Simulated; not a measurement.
## Al2Ru: a changed input and its effect

System: Al2Ru (Fddd, 6 atoms in the cell).
Method of run A: DFT, PBE, plane waves, PAW, no spin polarisation.

The structure derives from a Materials Project entry. The geometry comes from this level: PBE. Text and figures count atoms from 1; the logs count them from 0 in places.

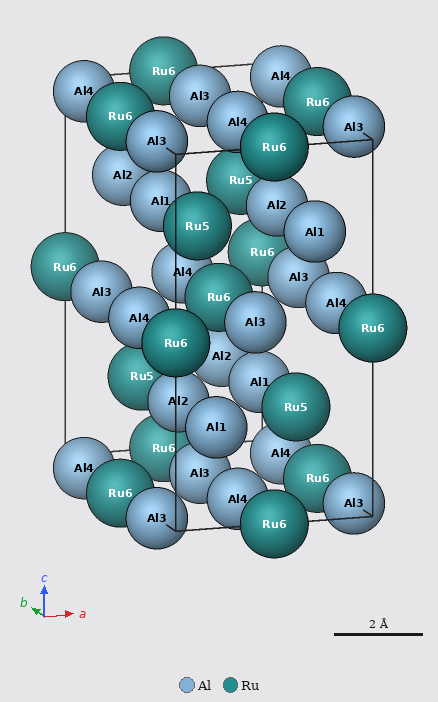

Fig. 1: The input geometry (spheres-only view of the cell 4 times as large as that of the calculation, set on its symmetry axes, seen slightly off an axis; atoms are numbered from 1 in the order of the input).

The input, run A:
```yaml
crystal:
  lattice:
    - [0.0, 4.0262908008, 4.4180767814]
    - [2.3688915945, 0.0, 4.4180767814]
    - [2.3688915945, 4.0262908008, 0.0]
  atoms:
    - { symbol: Al, position: [0.0790041224, 0.4209958776, 0.0790041224] }
    - { symbol: Al, position: [0.4209958776, 0.0790041224, 0.4209958776] }
    - { symbol: Al, position: [0.1709958776, 0.8290041224, 0.1709958776] }
    - { symbol: Al, position: [0.8290041224, 0.1709958776, 0.8290041224] }
    - { symbol: Ru, position: [0.75, 0.75, 0.75] }
    - { symbol: Ru, position: [0.5, 0.5, 0.5] }
kpoints:
  mp_grid: { grid: [6, 6, 6] }
hamiltonian:
  xc: pbe
scf:
  occupations: { method: fermi_dirac, width: 0.02 }
  n_extra_bands: 5
output:
  forces: true
  stress: true
  eigenvalues: true
```

Launched with:
```bash
dft run input.yaml --threads 2 --pin off --max-ram 3686MiB --backend cpu --events-out ev --progress --plain --runs-dir out
```

Hardware: 2 threads of Intel Xeon (Granite Rapids), 32 GiB of memory available, shared host.

Output, shortened to warnings, some set-up lines, iterations and results (run A):
```
Basis set: ecut = 420 eV, 1633 PW (Γ), exchange–correlation on 80×72×64 points (8 copies of the dense FFT grid, shifted against one another)
Symmetry: 8 space group operations
k-points: 46 of 216
Initial density: superposition of atomic densities (neutral atoms: chi_scale 0, normalization atom), corrected by the library's trained network
[...]
SCF iter   1: F=—  HF=-13911.547910 eV  |F-HF|=—  |Δ(HF+E_count)|=         —  Δρ=3.72e-3  dr2=1.10e-2  ethr=1.77e-3  ⟨swp⟩=7.0  Hψ=5740  notcnv=0
SCF iter   2: F=—  HF=-13911.547071 eV  |F-HF|=—  |Δ(HF+E_count)|=   8.39e-4  Δρ=1.54e-3  dr2=7.88e-4  ethr=2.49e-5  ⟨swp⟩=2.3  Hψ=2466  notcnv=0  defer=28
SCF iter   3: F=—  HF=-13911.547369 eV  |F-HF|=—  |Δ(HF+E_count)|=   2.98e-4  Δρ=4.44e-4  dr2=5.28e-5  ethr=1.79e-6  ⟨swp⟩=2.2  Hψ=1868  notcnv=0  defer=28
SCF iter   4: F=—  HF=-13911.547371 eV  |F-HF|=—  |Δ(HF+E_count)|=   1.97e-6  Δρ=2.39e-5  dr2=2.49e-7  ethr=1.20e-7  ⟨swp⟩=2.2  Hψ=1913  notcnv=0  defer=28
SCF iter   5: F=-13911.547371 eV  HF=-13911.547371 eV  |F-HF|=2.11e-8  |Δ(HF+E_count)|=   4.53e-8  Δρ=7.37e-6  dr2=3.44e-8  ethr=5.66e-10  ⟨swp⟩=2.0  Hψ=2183  notcnv=0  …
SCF iter   6: F=-13911.547371 eV  HF=-13911.547371 eV  |F-HF|=2.76e-10  |Δ(HF+E_count)|=   4.18e-9  Δρ=9.61e-7  dr2=4.98e-10  ethr=7.81e-11  ⟨swp⟩=4.0  Hψ=4374  notcnv=0
SCF 1 converged in 6 iterations: F = -13911.547371 eV  dr2 = 4.98e-10
SCF converged after 6 iterations
Free energy (F): -13911.547371 eV
Harris-Foulkes:  -13911.547371 eV  (|F-HF|=2.76e-10)
Internal energy: -13911.547187 eV  (E = F + TS)
E sigma→0 (E₀):  -13911.547279 eV
Entropy (-TS):   -0.000185 eV (-0.031 meV/atom)
Fermi energy:    13.833057 eV
--- Per-component energies (eV) ---
  E_band       = -300.765054
  E_kinetic    = 1130.742296
  E_local      = -4243.152955  (includes V_loc(G=0)·N_el)
  E_nonlocal   = 728.513590
  E_hartree    = 1571.742153
  E_xc         = -544.554915
  E_vxc        = -600.172395  (∫ρ·V_xc dr)
  E_paw        = -8792.775769  (= ΣΔE_a)
  E_vpaw       = -460.178133  (= ΣTr[D̂ρ^β])
  E_aug_tail   = -0.000373  (compensation charges beyond the density's cutoff)
  E_ewald      = -3762.061214
  E_smearing   = -0.000185  (= −TS)
  E_closure    = -0.000000  (closes the sum)
  Σ components = -13911.547371   (vs F -13911.547371, Δ=0.00e0)
--- Forces (eV/Å), atoms counted from 1 ---
  atom   1  Al     0.00000000     0.00324194     0.00000000
  atom   2  Al     0.00000000    -0.00324194     0.00000000
  atom   3  Al     0.00000000    -0.00324194     0.00000000
  atom   4  Al     0.00000000     0.00324194     0.00000000
  atom   5  Ru    -0.00000000     0.00000000     0.00000000
  atom   6  Ru     0.00000000     0.00000000     0.00000000
  max |Σ_I F_I| component: 0.00e0 eV/Å
--- Stress (GPa, compression-positive) ---
       -0.026510       0.000000       0.000000
        0.000000      -0.004465       0.000000
        0.000000       0.000000      -0.009604
  P = ⅓ Tr σ = -0.0135 GPa (-0.135 kbar)
```

For run B the input was changed thus:
```diff
-    - [0.0, 4.0262908008, 4.4180767814]
-    - [2.3688915945, 0.0, 4.4180767814]
-    - [2.3688915945, 4.0262908008, 0.0]
+    - [0.0, 4.1052577272, 4.5047277368]
+    - [2.4153522447, 0.0, 4.5047277368]
+    - [2.4153522447, 4.1052577272, 0.0]
```

Predict how the results change.

With the same functional and potentials, run B lies 24.2 meV per atom higher. The pressure goes from −0.01 to −8.72 GPa. The largest force goes from 0.003 to 0.065 eV/Å. The volume per atom goes from 14.05 to 14.89 Å³. The cell is scaled evenly with the atoms at fixed fractional positions, so −ΔP/Δ ln V estimates the bulk modulus midway between the two volumes: about 150 GPa. The number of SCF iterations is the same. The plane waves at Γ go from 1633 to 1715.

Output, shortened to warnings, some set-up lines, iterations and results (run B):
```
Basis set: ecut = 420 eV, 1715 PW (Γ), exchange–correlation on 90×72×64 points (8 copies of the dense FFT grid, shifted against one another)
Symmetry: 8 space group operations
k-points: 46 of 216
Initial density: superposition of atomic densities (neutral atoms: chi_scale 0, normalization atom), corrected by the library's trained network
[...]
SCF iter   1: F=—  HF=-13911.402749 eV  |F-HF|=—  |Δ(HF+E_count)|=         —  Δρ=3.66e-3  dr2=1.38e-2  ethr=1.77e-3  ⟨swp⟩=6.9  Hψ=5725  notcnv=0
SCF iter   2: F=—  HF=-13911.401733 eV  |F-HF|=—  |Δ(HF+E_count)|=   1.02e-3  Δρ=1.41e-3  dr2=7.81e-4  ethr=3.13e-5  ⟨swp⟩=2.5  Hψ=2443  notcnv=0  defer=26
SCF iter   3: F=—  HF=-13911.402057 eV  |F-HF|=—  |Δ(HF+E_count)|=   3.25e-4  Δρ=4.34e-4  dr2=5.58e-5  ethr=1.77e-6  ⟨swp⟩=2.2  Hψ=1973  notcnv=0  defer=26
SCF iter   4: F=—  HF=-13911.402090 eV  |F-HF|=—  |Δ(HF+E_count)|=   3.27e-5  Δρ=2.56e-5  dr2=3.05e-7  ethr=1.27e-7  ⟨swp⟩=2.2  Hψ=2213  notcnv=0  defer=26
SCF iter   5: F=-13911.402090 eV  HF=-13911.402090 eV  |F-HF|=1.94e-8  |Δ(HF+E_count)|=   6.44e-8  Δρ=7.99e-6  dr2=4.03e-8  ethr=6.93e-10  ⟨swp⟩=2.0  Hψ=1869  notcnv=0  …
SCF iter   6: F=-13911.402090 eV  HF=-13911.402090 eV  |F-HF|=2.42e-10  |Δ(HF+E_count)|=   1.13e-9  Δρ=9.69e-7  dr2=4.43e-10  ethr=9.16e-11  ⟨swp⟩=3.9  Hψ=4301  notcnv=0
SCF 1 converged in 6 iterations: F = -13911.402090 eV  dr2 = 4.43e-10
SCF converged after 6 iterations
Free energy (F): -13911.402090 eV
Harris-Foulkes:  -13911.402090 eV  (|F-HF|=2.42e-10)
Internal energy: -13911.401827 eV  (E = F + TS)
E sigma→0 (E₀):  -13911.401959 eV
Entropy (-TS):   -0.000263 eV (-0.044 meV/atom)
Fermi energy:    12.856844 eV
--- Per-component energies (eV) ---
  E_band       = -336.304637
  E_kinetic    = 1123.187725
  E_local      = -4346.556506  (includes V_loc(G=0)·N_el)
  E_nonlocal   = 727.611177
  E_hartree    = 1607.455621
  E_xc         = -541.328921
  E_vxc        = -595.916146  (∫ρ·V_xc dr)
  E_paw        = -8792.074692  (= ΣΔE_a)
  E_vpaw       = -459.540698  (= ΣTr[D̂ρ^β])
  E_aug_tail   = -0.000367  (compensation charges beyond the density's cutoff)
  E_ewald      = -3689.695865
  E_smearing   = -0.000263  (= −TS)
  E_closure    = 0.000000  (closes the sum)
  Σ components = -13911.402090   (vs F -13911.402090, Δ=0.00e0)
--- Forces (eV/Å), atoms counted from 1 ---
  atom   1  Al     0.00000000    -0.06518561     0.00000000
  atom   2  Al     0.00000000     0.06518561     0.00000000
  atom   3  Al     0.00000000     0.06518561     0.00000000
  atom   4  Al     0.00000000    -0.06518561     0.00000000
  atom   5  Ru     0.00000000     0.00000000     0.00000000
  atom   6  Ru    -0.00000000     0.00000000     0.00000000
  max |Σ_I F_I| component: 0.00e0 eV/Å
--- Stress (GPa, compression-positive) ---
       -8.888669       0.000000       0.000000
        0.000000      -7.917708       0.000000
        0.000000       0.000000      -9.365461
  P = ⅓ Tr σ = -8.7239 GPa (-87.239 kbar)
```

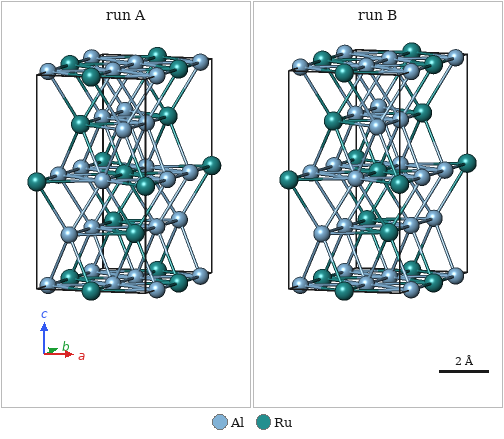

Fig. 2: The two input geometries at one scale (ball-and-stick view of the cell 4 times as large as that of the calculation, set on its symmetry axes, seen slightly off an axis). No atom moves by more than 0.005 Å relative to the cell. The drawn cell changes as follows: a 4.738 → 4.831 Å (+2.0 %), b 8.053 → 8.211 Å (+2.0 %), c 8.836 → 9.009 Å (+2.0 %); the volume changes by +6.0 %. Among the contacts that change: Al–Al 2.754 → 2.808 Å, Al–Ru 2.740 → 2.794 Å, Al–Al 2.689 → 2.742 Å, Al–Ru 2.649 → 2.701 Å.

The two runs side by side:

```tsv
quantity	run A	run B
outcome	converged	converged
free energy per atom (eV)	−2318.5912	−2318.5670
gap on the mesh (eV)	0.08	0.06
pressure (GPa)	−0.01	−8.72
volume per atom (Å³)	14.05	14.89
largest force (eV/Å)	0.003	0.065
SCF iterations	6	6
irreducible k-points	46	46
plane waves at Γ	1633	1715
wall time (shared host)	1.7 s	1.8 s
```

For run B: The cell is under a tension of 8.7 GPa at this level, so it is not at its equilibrium volume.
